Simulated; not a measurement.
# SrTiO3: a test of stability by relaxation, part 3 of 4

This session takes SrTiO3 and sets out to relax the cell and disturb the structure and relax it again.

DFT PBE+U, scalar-relativistic, plane waves, PAW.

### 4 The reference: the undisturbed cell on the scan's mesh

The input, input.yaml:

```yaml
crystal:
  lattice:
    - [3.947104762, 0.0, 0.0]
    - [0.0, 3.947104762, 0.0]
    - [0.0, 0.0, 3.947104762]
  atoms:
    - { symbol: Sr, position: [0.0, 0.0, 0.0] }
    - { symbol: Ti, position: [0.5, 0.5, 0.5] }
    - { symbol: O, position: [0.0, 0.5, 0.5] }
    - { symbol: O, position: [0.5, 0.0, 0.5] }
    - { symbol: O, position: [0.5, 0.5, 0.0] }
basis:
  ecutwfc: 420
kpoints:
  mp_grid: { grid: [6, 6, 6] }
hamiltonian:
  xc: pbe
  hubbard: { sites: [{ species: Ti, l: d, u_eff: 4.0 }] }
scf:
  occupations: { method: gaussian, width: 0.05 }
output:
  forces: true
  stress: true
  eigenvalues: true
  write_density: true
  write_potential: true
  elf: true
  volumetric_format: npy
```

Run with:

```console
$ dft run input.yaml --threads 1 --pin off --max-ram 2560MiB --backend cpu --events-out ev --progress --plain --runs-dir out
```

The log of the run:

```text
Warning: RAYON_NUM_THREADS=1 ignored (pool sized by the plan → 1); use --threads N
Sr: projections on atomic orbitals take those of the free atom [Ar 3d10] 4s2 4p6 5s2, of charge +0.00 (hamiltonian.pseudopotentials.projection_atoms); the dataset's partial waves leave at most 2.8e-6 of an orbital's norm unspanned inside its sphere
Ti: projections on atomic orbitals take those of the free atom [Ne] 3s2 3p6 3d2 4s2, of charge +0.00 (hamiltonian.pseudopotentials.projection_atoms); the dataset's partial waves leave at most 4.1e-7 of an orbital's norm unspanned inside its sphere
O: projections on atomic orbitals take those of the free atom [He] 2s2 2p4, of charge +0.00 (hamiltonian.pseudopotentials.projection_atoms); the dataset's partial waves leave at most 1.9e-8 of an orbital's norm unspanned inside its sphere
Engine: dft, x86_64-unknown-linux-gnu
Pseudopotentials: kind: paw
Pseudopotential: Sr, paw, valence charge 10, recommended cutoff 420 eV (normal), Sr.paw
Pseudopotential: Ti, paw, valence charge 12, recommended cutoff 420 eV (normal), Ti.paw
Pseudopotential: O, paw, valence charge 6, recommended cutoff 420 eV (normal), O.paw
Functional definition: PBE
  parameter kappa = 0.804
  parameter beta = 0.06672455060314922
  exchange = pbe_x(kappa = kappa, mu = beta*pi^2/3)
  correlation = pbe_c(beta = beta)
Crystal: 5 atoms, lattice volume = 61.494 Å³
Basis set: ecut = 420 eV, 1213 PW (Γ), exchange–correlation on 54×54×54 points (8 copies of the dense FFT grid, shifted against one another)
Bands: 25, of which v1, the nominal top of the filled ones, is band 20 counted from 1 (19 counted from 0)
Symmetry: 48 space group operations
Space group: Pm-3m (ITA 221), of the structure as read, at distance tolerance 3.9e-5 Å
k-points: 20 of 216
Non-local potential: Sr, projectors of the file, l = 0: 3, l = 1: 2, l = 2: 2
Non-local potential: Ti, projectors of the file, l = 0: 3, l = 1: 2, l = 2: 3, l = 3: 1
Non-local potential: O, projectors of the file, l = 0: 2, l = 1: 2, l = 2: 1
PAW form: soft (Blöchl's): semilocal exchange-correlation on the pseudo side does not see the compensation charge
PAW one-centre angular grid: Sr, 110 points (default); XC on 64 Gauss nodes
PAW one-centre angular grid: Ti, 590 points (default); XC on 64 Gauss nodes
PAW one-centre angular grid: O, 110 points (default); XC on 64 Gauss nodes
Initial density: superposition of atomic densities (chi_scale 0.1, normalization cell, long waves kept (reshape's long-wave potential 0.00 eV rms))
Initial wavefunctions: pseudopotential atomic-orbital guess
Functional: x = pbe(κ = 0.804, μ = 0.2195149727645171), c = pbe(β = 0.06672455060314922)
SCF iter   1: F=—  HF=-7751.504910 eV  |F-HF|=—  |Δ(HF+E_count)|=         —  Δρ=6.16e-2  dr2=2.85e0  ethr=3.10e-3  ⟨swp⟩=7.3  Hψ=2669  notcnv=0
preconditioner: auto → Resta (q_TF=auto, 2.540 Å⁻¹)  ε∞=4.8  [insulator: Δε(μ)=3.275 eV  Ē_g=13.317 eV  σ=0.050 eV  W_gap=1.00  n_scr=18 (ndim 8)  ℏωp=25.9 eV  f_vac=0.000  D(μ)=0.00/eV (n_scr^D=0)  ε∞_Penn≈4.8]
SCF iter   2: F=—  HF=-7751.041643 eV  |F-HF|=—  |Δ(HF+E_count)|=   4.63e-1  Δρ=3.48e-2  dr2=5.33e-1  ethr=3.10e-3  ⟨swp⟩=3.0  Hψ=1140  notcnv=0  defer=20
SCF iter   3: F=—  HF=-7750.998915 eV  |F-HF|=—  |Δ(HF+E_count)|=   4.27e-2  Δρ=1.55e-2  dr2=1.58e-1  ethr=1.33e-3  ⟨swp⟩=2.4  Hψ=831  notcnv=0  defer=20
SCF iter   4: F=—  HF=-7751.008735 eV  |F-HF|=—  |Δ(HF+E_count)|=   9.82e-3  Δρ=5.80e-3  dr2=1.43e-2  ethr=3.96e-4  ⟨swp⟩=2.3  Hψ=891  notcnv=0  defer=20
SCF iter   5: F=—  HF=-7751.012953 eV  |F-HF|=—  |Δ(HF+E_count)|=   4.22e-3  Δρ=1.48e-3  dr2=1.12e-3  ethr=3.57e-5  ⟨swp⟩=2.1  Hψ=831  notcnv=0  defer=20
SCF iter   6: F=—  HF=-7751.013489 eV  |F-HF|=—  |Δ(HF+E_count)|=   5.36e-4  Δρ=3.12e-4  dr2=5.59e-5  ethr=2.80e-6  ⟨swp⟩=2.0  Hψ=676  notcnv=0  defer=20
SCF iter   7: F=—  HF=-7751.013533 eV  |F-HF|=—  |Δ(HF+E_count)|=   4.35e-5  Δρ=8.00e-5  dr2=5.69e-6  ethr=1.40e-7  ⟨swp⟩=2.0  Hψ=788  notcnv=0  defer=20
SCF iter   8: F=—  HF=-7751.013534 eV  |F-HF|=—  |Δ(HF+E_count)|=   1.41e-6  Δρ=2.94e-5  dr2=6.57e-7  ethr=1.42e-8  ⟨swp⟩=2.7  Hψ=907  notcnv=0  defer=20
SCF iter   9: F=-7751.013534 eV  HF=-7751.013534 eV  |F-HF|=1.84e-8  |Δ(HF+E_count)|=   3.98e-8  Δρ=7.22e-6  dr2=3.48e-8  ethr=2.50e-10  ⟨swp⟩=15.5  Hψ=3862  notcnv=0
SCF 1 converged in 9 iterations: F = -7751.013534 eV  dr2 = 3.48e-8
SCF converged after 9 iterations
Free energy (F): -7751.013534 eV
Harris-Foulkes:  -7751.013534 eV  (|F-HF|=1.84e-8)
Internal energy: -7751.013534 eV  (E = F + TS)
E sigma→0 (E₀):  -7751.013534 eV
Fermi energy:    10.873319 eV
--- Per-component energies (eV) ---
  E_band       = -225.078573
  E_kinetic    = 1044.879779
  E_local      = -2418.591491  (includes V_loc(G=0)·N_el)
  E_nonlocal   = 346.324090
  E_hartree    = 842.071638
  E_xc         = -496.069811
  E_vxc        = -571.659379  (∫ρ·V_xc dr)
  E_hubbard    = 3.359405  (on-site DFT+U / exact-exchange correction)
  E_vhub       = 2.324003  (the Hubbard potential's part of the band-sum identity)
  E_paw        = -4212.534635  (= ΣΔE_a)
  E_vpaw       = -312.508939  (= ΣTr[D̂ρ^β])
  E_aug_tail   = 0.007482  (compensation charges beyond the density's cutoff)
  E_ewald      = -2860.459991
  E_smearing   = -0.000000  (= −TS)
  E_closure    = -0.000000  (closes the sum)
  Σ components = -7751.013534   (vs F -7751.013534, Δ=0.00e0)
--- Forces (eV/Å), atoms counted from 1 ---
  atom   1  Sr    -0.00000000     0.00000000     0.00000000
  atom   2  Ti     0.00000000    -0.00000000     0.00000000
  atom   3  O      0.00000000    -0.00000000    -0.00000000
  atom   4  O      0.00000000    -0.00000000    -0.00000000
  atom   5  O      0.00000000    -0.00000000     0.00000000
  max |Σ_I F_I| component: 6.85e-29 eV/Å
--- Stress (GPa, compression-positive) ---
        0.013937       0.000000      -0.000000
       -0.000000       0.013937       0.000000
        0.000000       0.000000       0.013937
  P = ⅓ Tr σ = 0.0139 GPa (0.139 kbar)
--- Band table (eV; the first three rows and the last of 20) ---
  k-point 0: bands = ["-47.9126", "-24.0988", "-24.0988", "-24.0988", "-23.1432", "-7.6485", "-6.5715", "-6.5715", "-5.1315", "-5.1315", "-5.1315", "6.8091", "6.8091", "6.8091", "8.5885", "8.5885", "8.5885", "9.2983", "9.2983", "9.2983", "12.0219", "12.0219", "12.0219", "13.5728", "13.5728"]
  k-point 1: bands = ["-47.9123", "-24.1138", "-24.0982", "-24.0982", "-23.1359", "-7.6582", "-6.5964", "-6.5637", "-5.1195", "-5.1195", "-4.9650", "6.4669", "6.8086", "6.8086", "8.3172", "8.3172", "8.3708", "8.5837", "9.1647", "9.1647", "12.0546", "12.4748", "12.4748", "13.5867", "14.2866"]
  k-point 2: bands = ["-47.9114", "-24.1437", "-24.0971", "-24.0971", "-23.1215", "-7.7435", "-6.5479", "-6.5058", "-5.0955", "-5.0955", "-4.6969", "5.7701", "6.8187", "6.8187", "7.6280", "7.8282", "7.8282", "7.9895", "8.9930", "8.9930", "12.1224", "13.2488", "13.2488", "13.6052", "15.2915"]
  k-point 19: bands = ["-47.9098", "-24.1458", "-24.1458", "-24.1458", "-23.0909", "-6.3802", "-6.3802", "-6.3802", "-5.3497", "-5.3497", "-5.3497", "4.9576", "5.6396", "5.6396", "6.2544", "6.2544", "6.2544", "9.7248", "9.7248", "9.7248", "14.1231", "14.1231", "14.1231", "16.4789", "16.4789"]
Occupation matrices written to <dir>
```

Run time: 3.7 s. Hardware: 1 thread of Intel Xeon Platinum 8488C (Sapphire Rapids), shared host; peak memory 0.41 GiB.

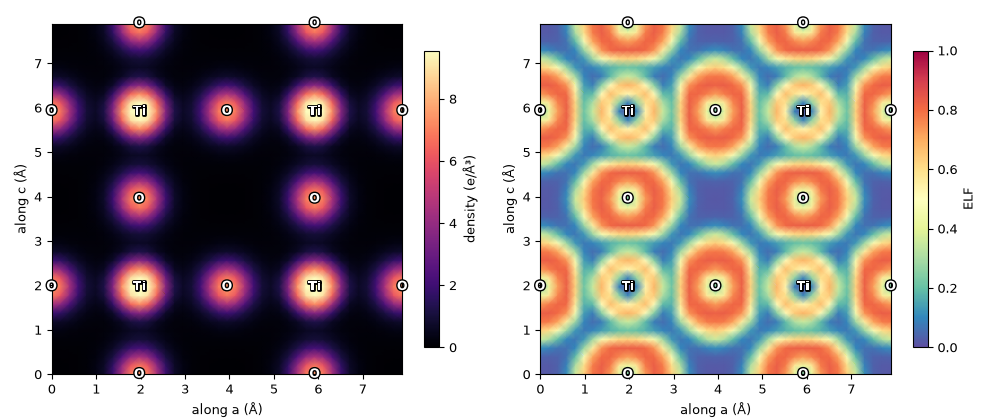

Density (left) and ELF (right) in a lattice plane of the grid's cell (edges 3.95 and 3.95 Å, at 0.500 of the third edge), which holds Ti and O. Only atoms in the plane are labelled. Both are smooth fields of the valence electrons: close to the nuclei they are not physical.

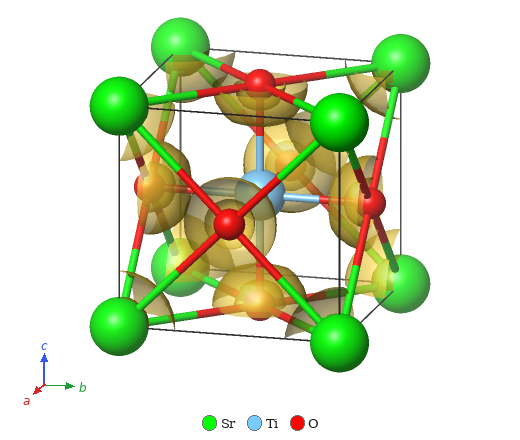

Surface of ELF = 0.77, drawn in one cell.

Maxima of ELF outside the ion cores: 0.83 in the shell around O, 0.6 Å from O.

Reference values: F = -7751.0135 eV; pressure 0.01 GPa; largest force 0.000 eV/Å; gap on the mesh 2.30 eV.

### 5 The disturbance

All atoms moved at random, sigma 0.02 Å a component. Displacements in the unstrained cell, with the mean shift removed:

| atom | ux (Å) | uy (Å) | uz (Å) |
| --- | --- | --- | --- |
| Sr1 | -0.005 | -0.011 | -0.021 |
| Ti2 | 0.010 | -0.004 | 0.017 |
| O3 | -0.009 | 0.015 | -0.007 |
| O4 | 0.003 | 0.000 | -0.009 |
| O5 | 0.001 | 0.001 | 0.021 |

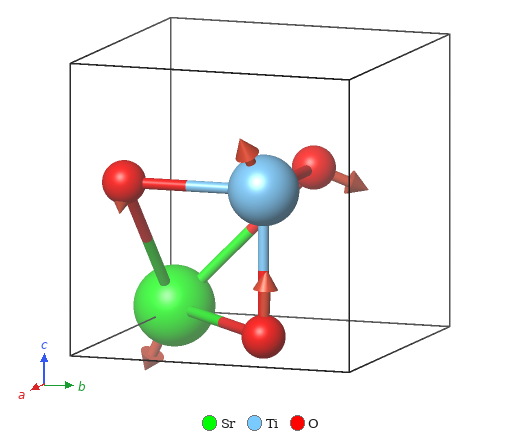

The displacements as arrows, enlarged. Each atom of the cell is drawn once.

### 6 Single point of the disturbed structure

The input, input.yaml:

```yaml
crystal:
  lattice:
    - [3.947104762, 0.0, 0.0]
    - [0.0, 3.947104762, 0.0]
    - [0.0, 0.0, 3.947104762]
  atoms:
    - { symbol: Sr, position: [-0.0013845338, -0.0029042225, -0.0054466012] }
    - { symbol: Ti, position: [0.5025554895, 0.4989869148, 0.5043840505] }
    - { symbol: O, position: [-0.0021621658, 0.5037026641, 0.4981209706] }
    - { symbol: O, position: [0.5008142673, -6.98858e-05, 0.497619887] }
    - { symbol: O, position: [0.5001769428, 0.5002845293, 0.0053216932] }
basis:
  ecutwfc: 420
kpoints:
  mp_grid: { grid: [6, 6, 6] }
hamiltonian:
  xc: pbe
  hubbard: { sites: [{ species: Ti, l: d, u_eff: 4.0 }] }
scf:
  occupations: { method: gaussian, width: 0.05 }
output:
  forces: true
  stress: true
  eigenvalues: true
```

Run with:

```console
$ dft run input.yaml --threads 1 --pin off --max-ram 2560MiB --backend cpu --events-out ev --progress --plain --runs-dir out
```

The log of the run, shortened:

```text
Warning: RAYON_NUM_THREADS=1 ignored (pool sized by the plan → 1); use --threads N
Sr: projections on atomic orbitals take those of the free atom [Ar 3d10] 4s2 4p6 5s2, of charge +0.00 (hamiltonian.pseudopotentials.projection_atoms); the dataset's partial waves leave at most 2.8e-6 of an orbital's norm unspanned inside its sphere
[...]
  atom   3  O      0.09724378    -0.05738467     0.16178502
  atom   4  O     -0.04919021     0.07051534     0.16817256
  atom   5  O     -0.04126735    -0.01483364    -0.34348869
[...]
--- Stress (GPa, compression-positive) ---
        0.094658      -0.005430       0.031949
       -0.005430       0.062730       0.016452
        0.031949       0.016452       0.002900
  P = ⅓ Tr σ = 0.0534 GPa (0.534 kbar)
--- Band table (eV; the first three rows and the last of 112) ---
[... band rows left out ...]
[...]
Occupation matrices written to <dir>
```

It took 17 s on 1 thread of Intel Xeon Platinum 8488C (Sapphire Rapids), shared host; peak memory 0.61 GiB.

### 7 A run with other settings

Edit input.yaml of step 6 so:

```diff
@@ -20,5 +20,7 @@
   occupations: { method: gaussian, width: 0.05 }
+  max_iter: 75
 output:
   forces: true
+  eigenvalues: true
   stress: true
-  eigenvalues: true
+total_charge: 10
```

Run with:

```console
$ dft run input.yaml --threads 1 --pin off --max-ram 2560MiB --backend cpu --events-out ev --progress --plain --runs-dir out
```

The log of the run, shortened:

```text
Warning: RAYON_NUM_THREADS=1 ignored (pool sized by the plan → 1); use --threads N
Sr: projections on atomic orbitals take those of the free atom [Ar 3d10] 4s2 4p6 5s2, of charge +0.00 (hamiltonian.pseudopotentials.projection_atoms); the dataset's partial waves leave at most 2.8e-6 of an orbital's norm unspanned inside its sphere
[...]
--- Stress (GPa, compression-positive) ---
      157.921886       0.053901      -0.063526
        0.053901     157.830015      -0.010625
       -0.063526      -0.010625     157.870629
  P = ⅓ Tr σ = 157.8742 GPa (1578.742 kbar)
--- Band table (eV; the first three rows and the last of 112) ---
  k-point 0: bands = ["-52.0044", "-28.0386", "-28.0373", "-28.0370", "-18.7193", "-14.5117", "-14.0521", "-14.0521", "-0.8921", "-0.8902", "-0.8898", "0.7269", "0.7279", "0.7288", "1.2781", "1.2784", "1.2790", "1.7396", "1.7404", "1.7416"]
[...]
Occupation matrices written to <dir>
```

Wall time 24 s (1 thread of Intel Xeon Platinum 8488C (Sapphire Rapids), shared host); peak memory 0.59 GiB.

### 8 Checking the result

The run converged and reported no error, with warnings (filled band counts differ across k points). It gives a pressure of 158 GPa, far from the sound run.

In the input, total_charge is 10. The net charge is not the one intended, so the run treats another number of electrons.

To undo it: delete total_charge (the default then holds).

| run | ending | energy change | pressure (GPa) | gap (eV) | force (eV/Å) | cycles | time |
| --- | --- | --- | --- | --- | --- | --- | --- |
| step 6 | converged | - | 0.1 | 2.30 | 0.35 | 10 | 17 s |
| altered | converged | not comparable | 157.9 | 0.00 | 1.01 | 22 | 24 s |

A change of charge puts the total energy on another scale; the pressure goes from 0.1 to 157.9 GPa, the Fermi level moves into a band, so no gap parts filled from empty levels (it was 2.30 eV) and the largest force goes from 0.35 to 1.01 eV/Å. A charged periodic cell is neutralised by a uniform background, so its energy and pressure also depend on the cell's size.

[end of part 3 of 4]
